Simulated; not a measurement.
# Charge state −1 of N_i (void) in SiC (P6_3mc)

Wanted: the geometry of N_i (void) at charge −1 in SiC (P6_3mc), and the states that it brings. We take a cell of 108 host atoms with 1 N put in.

Program: an electronic-structure code. Level of theory: plane-wave PAW DFT, r2SCAN; relaxation and single points of a defect supercell at fixed charge in a uniform background. Results are calculated unless marked as measured.

## 1. Set-up

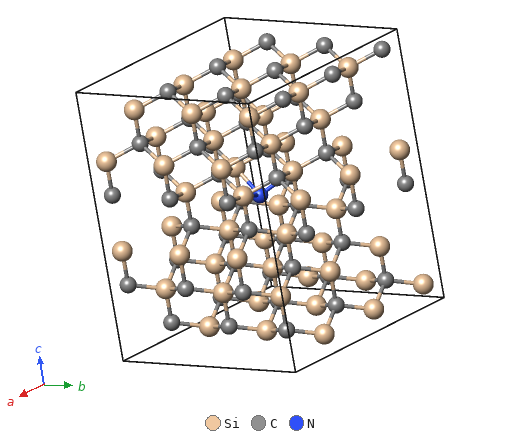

The starting structure, seen from a free direction (silicon light orange, carbon grey, nitrogen blue).

The cell holds 109 atoms: 54 Si, 54 C and 1 N. Its edges and angles: a = 9.236 Å, b = 9.236 Å, c = 15.108 Å, α = 90.0°, β = 90.0°, γ = 120.0°. It derives from SiC (space group P6_3mc). Nearest the centre at fractional (0.111, 0.222, 0.437): N109 at 0.00 Å, Si5 at 2.01 Å, Si53 at 2.01 Å, Si17 at 2.01 Å, C8 at 2.01 Å, C56 at 2.01 Å, C20 at 2.01 Å, Si74 at 2.37 Å. The cell carries charge −1.

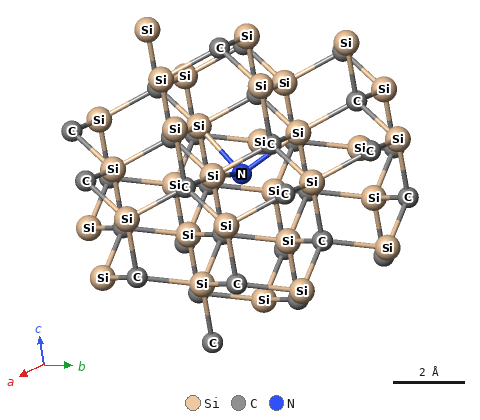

The atoms within 5 Å of the centre.

The host's dielectric constants go in as inputs: (7.09, 7.09, 7.35) for the electrons alone, (10.43, 10.43, 10.95) with the ions, computed on the host (DFPT, PBEsol, on the r2SCAN cell), and a cell off the functional's own equilibrium shifts the ionic part.

The cell's shortest repeat is 9.2 Å.

## 2. Geometry, r2SCAN

Random displacements of about 0.05 Å break the site symmetry at the start, so that the relaxation can reach a distorted minimum if there is one. Forces are taken at one point at (¼, ¼, ¼). The cell holds 1 electron more than the neutral one, with a uniform background that keeps it neutral on the whole.

File qm1.relax/input.yaml:

```yaml
crystal:
  lattice:
    - [9.23599493, 0.0, 0.0]
    - [-4.61799746, 7.99860624, 0.0]
    - [0.0, 0.0, 15.1078644]
  atoms:
    - { symbol: Si, position: [0.11111111, 0.22222222, 0.8329854] }
    - { symbol: Si, position: [0.22222222, 0.11111111, 0.3329854] }
    - { symbol: Si, position: [0.22222222, 0.11111111, 0.66650102] }
    - { symbol: Si, position: [0.11111111, 0.22222222, 0.16650102] }
    - { symbol: Si, position: [0.0, 0.0, 0.49972248] }
    - { symbol: Si, position: [0.0, 0.0, 0.99972248] }
    - { symbol: C, position: [0.0, 0.0, 0.87436694] }
    - { symbol: C, position: [0.0, 0.0, 0.37436694] }
    - { symbol: C, position: [0.11111111, 0.22222222, 0.70799668] }
    - { symbol: C, position: [0.22222222, 0.11111111, 0.20799668] }
    - { symbol: C, position: [0.22222222, 0.11111111, 0.54152848] }
    - { symbol: C, position: [0.11111111, 0.22222222, 0.04152848] }
    - { symbol: Si, position: [0.11111111, 0.55555556, 0.8329854] }
    - { symbol: Si, position: [0.22222222, 0.44444444, 0.3329854] }
    - { symbol: Si, position: [0.22222222, 0.44444444, 0.66650102] }
    - { symbol: Si, position: [0.11111111, 0.55555556, 0.16650102] }
    - { symbol: Si, position: [0.0, 0.33333333, 0.49972248] }
    - { symbol: Si, position: [0.0, 0.33333333, 0.99972248] }
    - { symbol: C, position: [0.0, 0.33333333, 0.87436694] }
    - { symbol: C, position: [0.0, 0.33333333, 0.37436694] }
    - { symbol: C, position: [0.11111111, 0.55555556, 0.70799668] }
    - { symbol: C, position: [0.22222222, 0.44444444, 0.20799668] }
    - { symbol: C, position: [0.22222222, 0.44444444, 0.54152848] }
    - { symbol: C, position: [0.11111111, 0.55555556, 0.04152848] }
    - { symbol: Si, position: [0.11111111, 0.88888889, 0.8329854] }
    - { symbol: Si, position: [0.22222222, 0.77777778, 0.3329854] }
    - { symbol: Si, position: [0.22222222, 0.77777778, 0.66650102] }
    - { symbol: Si, position: [0.11111111, 0.88888889, 0.16650102] }
    - { symbol: Si, position: [0.0, 0.66666667, 0.49972248] }
    - { symbol: Si, position: [0.0, 0.66666667, 0.99972248] }
    - { symbol: C, position: [0.0, 0.66666667, 0.87436694] }
    - { symbol: C, position: [0.0, 0.66666667, 0.37436694] }
    - { symbol: C, position: [0.11111111, 0.88888889, 0.70799668] }
    - { symbol: C, position: [0.22222222, 0.77777778, 0.20799668] }
    - { symbol: C, position: [0.22222222, 0.77777778, 0.54152848] }
    - { symbol: C, position: [0.11111111, 0.88888889, 0.04152848] }
    - { symbol: Si, position: [0.44444444, 0.22222222, 0.8329854] }
    - { symbol: Si, position: [0.55555556, 0.11111111, 0.3329854] }
    - { symbol: Si, position: [0.55555556, 0.11111111, 0.66650102] }
    - { symbol: Si, position: [0.44444444, 0.22222222, 0.16650102] }
    - { symbol: Si, position: [0.33333333, 0.0, 0.49972248] }
    - { symbol: Si, position: [0.33333333, 0.0, 0.99972248] }
    - { symbol: C, position: [0.33333333, 0.0, 0.87436694] }
    - { symbol: C, position: [0.33333333, 0.0, 0.37436694] }
    - { symbol: C, position: [0.44444444, 0.22222222, 0.70799668] }
    - { symbol: C, position: [0.55555556, 0.11111111, 0.20799668] }
    - { symbol: C, position: [0.55555556, 0.11111111, 0.54152848] }
    - { symbol: C, position: [0.44444444, 0.22222222, 0.04152848] }
    - { symbol: Si, position: [0.44444444, 0.55555556, 0.8329854] }
    - { symbol: Si, position: [0.55555556, 0.44444444, 0.3329854] }
    - { symbol: Si, position: [0.55555556, 0.44444444, 0.66650102] }
    - { symbol: Si, position: [0.44444444, 0.55555556, 0.16650102] }
    - { symbol: Si, position: [0.33333333, 0.33333333, 0.49972248] }
    - { symbol: Si, position: [0.33333333, 0.33333333, 0.99972248] }
    - { symbol: C, position: [0.33333333, 0.33333333, 0.87436694] }
    - { symbol: C, position: [0.33333333, 0.33333333, 0.37436694] }
    - { symbol: C, position: [0.44444444, 0.55555556, 0.70799668] }
    - { symbol: C, position: [0.55555556, 0.44444444, 0.20799668] }
    - { symbol: C, position: [0.55555556, 0.44444444, 0.54152848] }
    - { symbol: C, position: [0.44444444, 0.55555556, 0.04152848] }
[... 34 lines left out ...]
    - { symbol: C, position: [0.88888889, 0.44444444, 0.54152848] }
    - { symbol: C, position: [0.77777778, 0.55555556, 0.04152848] }
    - { symbol: Si, position: [0.77777778, 0.88888889, 0.8329854] }
    - { symbol: Si, position: [0.88888889, 0.77777778, 0.3329854] }
    - { symbol: Si, position: [0.88888889, 0.77777778, 0.66650102] }
    - { symbol: Si, position: [0.77777778, 0.88888889, 0.16650102] }
    - { symbol: Si, position: [0.66666667, 0.66666667, 0.49972248] }
    - { symbol: Si, position: [0.66666667, 0.66666667, 0.99972248] }
    - { symbol: C, position: [0.66666667, 0.66666667, 0.87436694] }
    - { symbol: C, position: [0.66666667, 0.66666667, 0.37436694] }
    - { symbol: C, position: [0.77777778, 0.88888889, 0.70799668] }
    - { symbol: C, position: [0.88888889, 0.77777778, 0.20799668] }
    - { symbol: C, position: [0.88888889, 0.77777778, 0.54152848] }
    - { symbol: C, position: [0.77777778, 0.88888889, 0.04152848] }
    - { symbol: "N", position: [0.111111, 0.222222, 0.437048] }
  host:
    repeats: [3, 3, 1]
    atoms:
      - { symbol: Si, position: [0.33333333, 0.66666667, 0.8329854] }
      - { symbol: Si, position: [0.66666667, 0.33333333, 0.3329854] }
      # ... 10 more atoms of the perfect host
total_charge: -1
basis:
  ecutwfc: 500
  xc_grid: 2
hamiltonian:
  xc: r2scan
  pseudopotentials: { kind: paw, paw: { folder: soft_1 } }
kpoints:
  mp_grid: { grid: [1, 1, 1], shift: [0.25, 0.25, 0.25] }
scf:
  occupations: { method: fixed }
  max_iter: 60
output:
  forces: true
  charged_corrections:
    epsilon: [7.09, 7.09, 7.35]
    static_epsilon: [10.43, 10.43, 10.95]
    defect_position: [0.111111, 0.222222, 0.437048]
relax:
  f_tol: 0.02
  max_steps: 80
  random_displacement: { amplitude: 0.05, seed: 1922 }
checkpoint:
  write: "../qm1.relax.run"
  compress: false
  write_wavefunctions: true
  write_every: 100000
```

The run is started by

```bash
$ dft run input.yaml --threads 4 --pin off --max-ram 15073MiB --backend cpu --events-out ev --progress --plain --runs-dir out
```

Numbers of over 12 decimals in the logs are rounded to 6 here.

The program printed:

```text
[... repeated set-up lines and file paths are left out, and long positions are rounded to six places ...]
Engine: dft, aarch64-unknown-linux-gnu
Pseudopotentials: kind: paw
Pseudopotential: Si, paw, valence charge 4, recommended cutoff 500 eV (meta_gga), soft_1/Si.paw
Pseudopotential: C, paw, valence charge 4, recommended cutoff 500 eV (meta_gga), soft_1/C.paw
Pseudopotential: N, paw, valence charge 5, recommended cutoff 500 eV (meta_gga), soft_1/N.paw
Functional definition: r2SCAN
  parameter k0 = 0.174
  parameter k1 = 0.065
  parameter a1 = 4.9479
  exchange = r2scan_x(k0 = k0, k1 = k1, a1 = a1)
  correlation = r2scan_c
Crystal: 109 atoms, lattice volume = 1116.095 Å³
Basis set: ecut = 500 eV, 28399 PW (Γ), exchange–correlation on 144×144×240 points (8 copies of the dense FFT grid, shifted against one another)
Bands: 328, of which v1, the nominal top of the filled ones, is band 219 counted from 1 (218 counted from 0)
Symmetry: 1 space group operations
k-points: 1
Non-local potential: Si, projectors of the file, l = 0: 2, l = 1: 2, l = 2: 1
Non-local potential: C, projectors of the file, l = 0: 2, l = 1: 2, l = 2: 1
Non-local potential: N, projectors of the file, l = 0: 2, l = 1: 2, l = 2: 1
PAW form: soft (Blöchl's): semilocal exchange-correlation on the pseudo side does not see the compensation charge
PAW frozen core: Si, regenerated for the run's functional (the file was generated under x = pbe(κ = 0.804, μ = 0.219515), c = pbe(β = 0.066725))
PAW frozen core: C, regenerated for the run's functional (the file was generated under x = pbe(κ = 0.804, μ = 0.219515), c = pbe(β = 0.066725))
PAW frozen core: N, regenerated for the run's functional (the file was generated under x = pbe(κ = 0.804, μ = 0.219515), c = pbe(β = 0.066725))
PAW one-centre angular grid: Si, 302 points (default); XC on 160 Gauss nodes
PAW one-centre angular grid: C, 302 points (default); XC on 219 of its mesh's 2255 points in the sphere
PAW one-centre angular grid: N, 302 points (default); XC on 160 Gauss nodes
Initial density: superposition of atomic densities (chi_scale 0.1, normalization cell, long waves kept (reshape's long-wave potential 0.40 eV rms))
Initial wavefunctions: pseudopotential atomic-orbital guess
Functional: x = r2scan, c = r2scan; τ floored in thin density (d = 2e-4 eV/Å³)
SCF iter   1: F=—  HF=-48553.427690 eV  |F-HF|=—  |Δ(HF+E_count)|=         —  Δρ=1.32e-1  dr2=2.43e2  dr2_τ=2.74e1  ethr=3.10e-3  ⟨swp⟩=5.0  Hψ=1124  notcnv=0  defer=104
preconditioner: auto → Resta (q_TF=auto, 2.334 Å⁻¹)  ε∞=3.9  [insulator: Δε(μ)=0.136 eV  Ē_g=13.608 eV  n_scr=244 (ndim 8)  ℏωp=23.3 eV  f_vac=0.000  ε∞_Penn≈3.9]
SCF iter   2: F=—  HF=-48495.166506 eV  |F-HF|=—  |Δ(HF+E_count)|=    5.83e1  Δρ=5.23e-2  dr2=2.96e1  dr2_τ=3.29e0  ethr=3.10e-3  ⟨swp⟩=4.0  Hψ=690  notcnv=0  defer=103
SCF iter   3: F=—  HF=-48497.818767 eV  |F-HF|=—  |Δ(HF+E_count)|=    2.65e0  Δρ=4.04e-2  dr2=4.04e1  dr2_τ=2.35e0  ethr=3.10e-3  ⟨swp⟩=5.0  Hψ=576  notcnv=0  defer=106
SCF iter   4: F=—  HF=-48496.831289 eV  |F-HF|=—  |Δ(HF+E_count)|=   9.87e-1  Δρ=2.00e-2  dr2=5.91e0  dr2_τ=2.62e-1  ethr=3.10e-3  ⟨swp⟩=5.0  Hψ=570  notcnv=0  defer=106
SCF iter   5: F=—  HF=-48496.728629 eV  |F-HF|=—  |Δ(HF+E_count)|=   1.03e-1  Δρ=1.13e-2  dr2=2.32e0  dr2_τ=8.45e-2  ethr=1.35e-3  ⟨swp⟩=3.0  Hψ=342  notcnv=0  defer=106
SCF iter   6: F=—  HF=-48496.554615 eV  |F-HF|=—  |Δ(HF+E_count)|=   1.74e-1  Δρ=4.67e-3  dr2=6.23e-1  dr2_τ=1.59e-2  ethr=5.31e-4  ⟨swp⟩=3.0  Hψ=230  notcnv=0  defer=107
SCF iter   7: F=—  HF=-48496.475183 eV  |F-HF|=—  |Δ(HF+E_count)|=   7.94e-2  Δρ=1.63e-3  dr2=4.03e-2  dr2_τ=7.14e-4  ethr=1.42e-4  ⟨swp⟩=3.0  Hψ=357  notcnv=0  defer=107
SCF iter   8: F=—  HF=-48496.475482 eV  |F-HF|=—  |Δ(HF+E_count)|=   2.99e-4  Δρ=1.78e-3  dr2=4.76e-2  dr2_τ=1.91e-3  ethr=9.20e-6  ⟨swp⟩=4.0  Hψ=452  notcnv=0  defer=107
SCF iter   9: F=—  HF=-48496.471902 eV  |F-HF|=—  |Δ(HF+E_count)|=   3.58e-3  Δρ=8.51e-4  dr2=8.33e-3  dr2_τ=3.17e-4  ethr=9.20e-6  ⟨swp⟩=3.0  Hψ=341  notcnv=0  defer=107
SCF iter  10: F=—  HF=-48496.470742 eV  |F-HF|=—  |Δ(HF+E_count)|=   1.16e-3  Δρ=4.13e-4  dr2=1.77e-3  dr2_τ=5.38e-5  ethr=1.90e-6  ⟨swp⟩=2.0  Hψ=266  notcnv=0  defer=107
SCF iter  11: F=—  HF=-48496.470605 eV  |F-HF|=—  |Δ(HF+E_count)|=   1.37e-4  Δρ=2.21e-4  dr2=3.27e-4  dr2_τ=1.61e-5  ethr=4.05e-7  ⟨swp⟩=2.0  Hψ=445  notcnv=0  defer=107
SCF iter  12: F=—  HF=-48496.470568 eV  |F-HF|=—  |Δ(HF+E_count)|=   3.66e-5  Δρ=7.62e-5  dr2=2.95e-5  dr2_τ=9.03e-7  ethr=7.46e-8  ⟨swp⟩=2.0  Hψ=444  notcnv=0  defer=107
SCF iter  13: F=-48496.470565 eV  HF=-48496.470567 eV  |F-HF|=1.46e-6  |Δ(HF+E_count)|=   1.31e-6  Δρ=1.48e-5  dr2=2.35e-6  dr2_τ=1.41e-7  ethr=2.28e-9  ⟨swp⟩=5.0  Hψ=991  notcnv=0
SCF 1 converged in 13 iterations: F = -48496.470565 eV  dr2 = 2.35e-6
  greatest PAW one-centre occupation: 0.866 electrons in one spin orbital (limit 2), on the N atom at site 108 (counted from 0), in its partial waves of l = 0
relax step   1: F+E_penalty+E_count = -48496.47056533 eV  Δ(F+E_penalty+E_count) = +0.000e0 eV  max|allowed force component| = 3.402e0 eV/Å  Δτ_max = 0.0000 Å  (13 SCF iters, dr2 threshold 1.00e-5 eV, accepted)
[...]
relax step  14: F+E_penalty+E_count = -48505.53782708 eV  Δ(F+E_penalty+E_count) = -1.448e-1 eV  max|allowed force component| = 6.404e-1 eV/Å  Δτ_max = 0.0833 Å  (5 SCF iters, dr2 threshold 1.00e-4 eV, accepted)
relax step  15: F+E_penalty+E_count = -48505.64558290 eV  Δ(F+E_penalty+E_count) = -1.078e-1 eV  max|allowed force component| = 2.576e-1 eV/Å  Δτ_max = 0.1267 Å  (5 SCF iters, dr2 threshold 1.00e-4 eV, accepted)
relax step  16: F+E_penalty+E_count = -48505.65017264 eV  Δ(F+E_penalty+E_count) = -4.590e-3 eV  max|allowed force component| = 1.403e-1 eV/Å  Δτ_max = 0.0254 Å  (4 SCF iters, dr2 threshold 1.07e-5 eV, accepted)
relax step  17: F+E_penalty+E_count = -48505.65208967 eV  Δ(F+E_penalty+E_count) = -1.917e-3 eV  max|allowed force component| = 8.500e-2 eV/Å  Δτ_max = 0.0306 Å  (5 SCF iters, dr2 threshold 3.19e-6 eV, accepted)
relax step  18: F+E_penalty+E_count = -48505.64626676 eV  Δ(F+E_penalty+E_count) = +5.823e-3 eV  max|allowed force component| = 3.115e-1 eV/Å  Δτ_max = 0.0277 Å  (5 SCF iters, dr2 threshold 2.14e-6 eV, rejected (line search))
[...]
relax step  19: F+E_penalty+E_count = -48505.65388983 eV  Δ(F+E_penalty+E_count) = -1.800e-3 eV  max|allowed force component| = 1.578e-2 eV/Å  Δτ_max = 0.0045 Å  (6 SCF iters, accepted)
NSCF: frozen V_eff on 1 k-points
the band table was solved once a step of the walk had ended and its energy, with any forces and stress, was formed, with the checks that follow a solve (1718 applications of the Hamiltonian). They found nothing against the state; [...]
iter 1 solved again at ethr=1.65e-11 eV; its pass at ethr=3.10e-3 eV (dr2=7.23e-8 eV) is discarded
SCF iter   1: F=—  HF=-48505.653890 eV  |F-HF|=—  |Δ(HF+E_count)|=         —  Δρ=2.68e-6  dr2=7.23e-8  dr2_τ=6.18e-9  ethr=1.65e-11  ⟨swp⟩=1.0  Hψ=913  notcnv=0
SCF iter   2: F=-48505.653890 eV  HF=-48505.653890 eV  |F-HF|=3.00e-9  |Δ(HF+E_count)|=  8.80e-10  Δρ=1.39e-6  dr2=1.84e-8  dr2_τ=4.66e-10  ethr=1.65e-11  ⟨swp⟩=4.0  Hψ=772  notcnv=0
SCF 20 converged in 2 iterations: F = -48505.653890 eV  dr2 = 1.84e-8
NSCF: frozen V_eff on 1 k-points
the band table was solved once a step of the walk had ended and its energy, with any forces and stress, was formed, with the checks that follow a solve (1064 applications of the Hamiltonian). They found nothing against the state; [...]
SCF converged after 2 iterations
Free energy (F): -48505.653890 eV
Harris-Foulkes:  -48505.653890 eV  (|F-HF|=3.00e-9)
Internal energy: -48505.653890 eV  (E = F + TS)
E sigma→0 (E₀):  -48505.653890 eV
Fermi energy:    10.406109 eV
--- Per-component energies (eV) ---
  E_band       = 1404.130893
  E_kinetic    = 7384.806777
  E_local      = -5431.039279  (includes V_loc(G=0)·N_el)
  E_nonlocal   = 2421.607139
  E_hartree    = 1863.806412
  E_xc         = -5555.479117
  E_vxc        = -6472.101285  (∫ρ·V_xc dr)
  E_paw        = -33607.229055  (= ΣΔE_a)
  E_vpaw       = -529.102790  (= ΣTr[D̂ρ^β])
  E_aug_tail   = 0.000807  (compensation charges beyond the density's cutoff)
  E_vtau       = 302.346626  (kinetic-family band-sum trace: ∫τ·v_τ [+ j·A + Jᵃ·Aᵃ] dr)
  E_ewald      = -15576.632833
  E_core_change = -5.494742  (= ΣΔE_core)
  E_smearing   = -0.000000  (= −TS)
  E_closure    = -0.000000  (closes the sum)
  E_deformation_potential = -18.179519  (in the stress; not in F)
  Σ components = -48505.653890   (vs F -48505.653890, Δ=0.00e0)
--- Forces (eV/Å), atoms counted from 1 ---
  atom   1  Si     0.00142069     0.00039922     0.00051747
  atom   2  Si    -0.00014898    -0.00077718     0.00309471
  [... 2 atoms left out ...]
  atom   5  Si     0.00038104     0.00422763     0.01524024
  [... 2 atoms left out ...]
  atom   8  C     -0.00065792    -0.00485806    -0.01370472
  [... 5 atoms left out ...]
  atom  14  Si    -0.00027892     0.00354934    -0.00356879
  [... 2 atoms left out ...]
  atom  17  Si     0.00130774    -0.00074121    -0.00057511
  [... 2 atoms left out ...]
  atom  20  C      0.00387648    -0.00130479     0.00127619
  [... 32 atoms left out ...]
  atom  53  Si     0.00319793    -0.00150744     0.00331912
  [... 2 atoms left out ...]
  atom  56  C     -0.00009563    -0.00330366    -0.00086302
  [... 17 atoms left out ...]
  atom  74  Si    -0.00216658     0.00159641    -0.00897280
  [... 34 atoms left out ...]
  atom 109  N      0.01056169    -0.00262405    -0.00184860
  max |Σ_I F_I| component: 5.83e-2 eV/Å
--- Charged-cell corrections in eV (Makov–Payne, q = -1.000 e, ε = [10.430, 10.430, 10.950]) ---
  F (periodic)     = -48505.653890  (uncorrected; the corrections below are reported, never added to it)
  E_corr1          = +0.166523  (monopole, q²α_M/2ε̄L, of the cell on which ε is isotropic)
  F Makov-Payne    = -48505.487367  (F + E_corr1; no measured alignment; for a localised charge, not one spread in a band: unchecked)
  no potential alignment in this run, which stands beside a crystal: run the host's input off dft write-host-input, and read the two finished runs by dft place-levels (neither reads a slab, a wire or a sheet, whose cell leaves a vacuum)
--- Band table (eV) ---
  k-point 0: bands = ["-8.5509", "-6.4332", "-6.0767", "-5.9635", [... 320 left out ...] "18.2031", "18.2306", "18.2474", "18.2899"]
--- Relaxed structure (19 steps of the walk, 18 accepted, 0 SCFs on fresh bases) ---
  F+E_penalty+E_count = -48505.65388983 eV   max|allowed force component| = 1.578e-2 eV/Å
  atoms:
    - { symbol: Si, position: [0.112515, 0.224432, 0.834469] }
    - { symbol: Si, position: [0.217406, 0.111268, 0.333787] }
    [... 2 atoms left out ...]
    - { symbol: Si, position: [0.010022, 0.006865, 0.523269] }
    [... 2 atoms left out ...]
    - { symbol: C, position: [-0.016989, -0.004955, 0.340953] }
    [... 5 atoms left out ...]
    - { symbol: Si, position: [0.221270, 0.444342, 0.333268] }
    [... 2 atoms left out ...]
    - { symbol: Si, position: [-0.000744, 0.332569, 0.499575] }
    [... 2 atoms left out ...]
    - { symbol: C, position: [-0.002639, 0.332971, 0.373856] }
    [... 32 atoms left out ...]
    - { symbol: Si, position: [0.332774, 0.333173, 0.500619] }
    [... 2 atoms left out ...]
    - { symbol: C, position: [0.334623, 0.337236, 0.373683] }
    [... 17 atoms left out ...]
    - { symbol: Si, position: [0.880529, 0.114383, 0.324612] }
    [... 34 atoms left out ...]
    - { symbol: N, position: [0.073301, 0.035848, 0.422248] }
```

Wall time 9.8 min (4 threads of Arm Neoverse V1, shared host); peak memory 3 GiB.

(Continued in part 2 of 2.)

[Logs are printed without paths, hosts, clocks, repeated set-up lines and the standing remarks that a program may print on its own settings, such as how far it seeks lower states.]

[Hosts, paths, dates, database ids (printed as entryN), source tags and the programs' standing remarks are cut or masked in the printed files.]

[A defect's name tells the site on which it was built; relaxed atoms can leave that site.]

[For some hosts the program warned that the k-mesh of the response run may be too coarse for force constants and the static dielectric constant; such warnings are not shown here.]
